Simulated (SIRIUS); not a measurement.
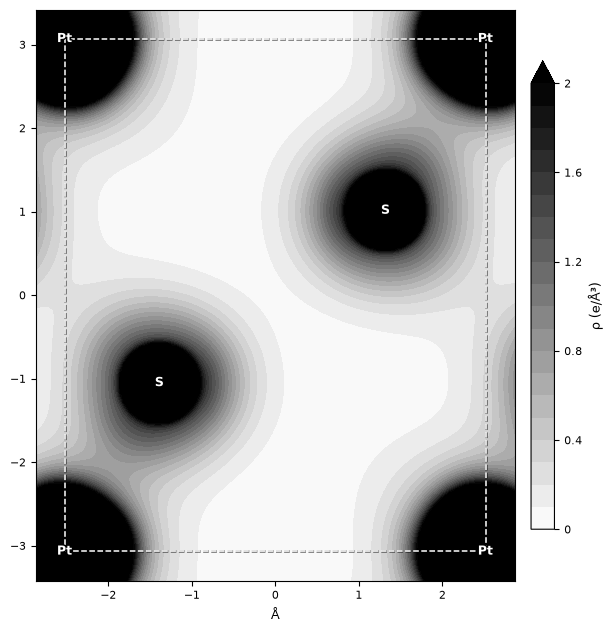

Figure. PtS$_{2}$. Total electron density on the (110) plane of the conventional cell.

Space group P1; not relaxed (largest force 1.1 eV/Å).

Theory: Kohn-Sham DFT of a periodic cell, PBEsol, all-electron FP-LAPW (SIRIUS).

The calculation treats all electrons.

Input

```
{
  "control": {
    "processing_unit": "cpu",
    "std_evp_solver_name": "lapack",
    "gen_evp_solver_name": "lapack",
    "verbosity": 2,
    "print_forces": true,
    "ortho_rf": true,
    "use_second_variation": true,
    "rmt_max": 3.0,
    "num_bands_to_print": 24,
    "save_wf": true
  },
  "parameters": {
    "electronic_structure_method": "full_potential_lapwlo",
    "xc_functionals": ["XC_GGA_X_PBE_SOL", "XC_GGA_C_PBE_SOL"],
    "core_relativity": "dirac",
    "valence_relativity": "iora",
    "num_fv_states": 40,
    "smearing": "fermi_dirac",
    "smearing_width": 0.0018374661,
    "pw_cutoff": 21,
    "gk_cutoff": 4.09,
    "lmax_apw": 11,
    "lmax_rho": 8,
    "lmax_pot": 8,
    "num_mag_dims": 0,
    "auto_rmt": 0,
    "ngridk": [9, 9, 5],
    "shiftk": [0, 0, 0],
    "num_dft_iter": 80,
    "energy_tol": 1e-07,
    "density_tol": 1e-05,
    "use_symmetry": true
  },
  "settings": {"tol_ne": 1e-10},
  "iterative_solver": {"type": "exact"},
  "mixer": {"type": "anderson", "beta": 0.5, "max_history": 8},
  "unit_cell": {
    "lattice_vectors": [[6.6956776048, 0.0, 0.0], [-3.3478388024, 5.7986269013, 0.0], [0.0, 0.0, 9.5219519968]],
    "atom_types": ["Pt", "S"],
    "atom_files": {"Pt": "Pt.json", "S": "S.json"},
    "atoms": {
      "Pt": [[-0.000574, -0.00651, 0.010049]],
      "S": [[0.667183, 0.331074, 0.771687], [0.335064, 0.671482, 0.234354]]
    }
  }
}
```

Command:

```sh
OMP_NUM_THREADS=1 sirius.scf --input=sirius_start.json --output=start.json
OMP_NUM_THREADS=1 sirius.scf --input=sirius.json --output=output.json --task=1
```

Below, planes, directions and counts refer to the conventional cell (a = 3.54 Å, b = 3.54 Å, c = 5.04 Å, α = 90.00°, β = 90.00°, γ = 120.00°).

### Describe what can be read from this map.

- The section cuts through Pt and S sites.
- Pt–S (2.31 Å): the density is about 0.77 e/Å³ at the midpoint.
- Pt–S (2.38 Å): the density is about 0.68 e/Å³ at the midpoint.
- Between the atoms the lowest density in this plane is 0.02 e/Å³.

### Does the calculation give a band gap?

It is gapped, with a Kohn–Sham gap of 0.83 eV on the k-point mesh (the band edges may lie off the mesh, which would make the gap smaller).

Run time: a run of the PBEsol single point behind this (3 atoms in its input) took 8.2 min of wall time on one thread of Intel Xeon 6975P-C (Granite Rapids). The host was shared with other jobs, which can slow a run.
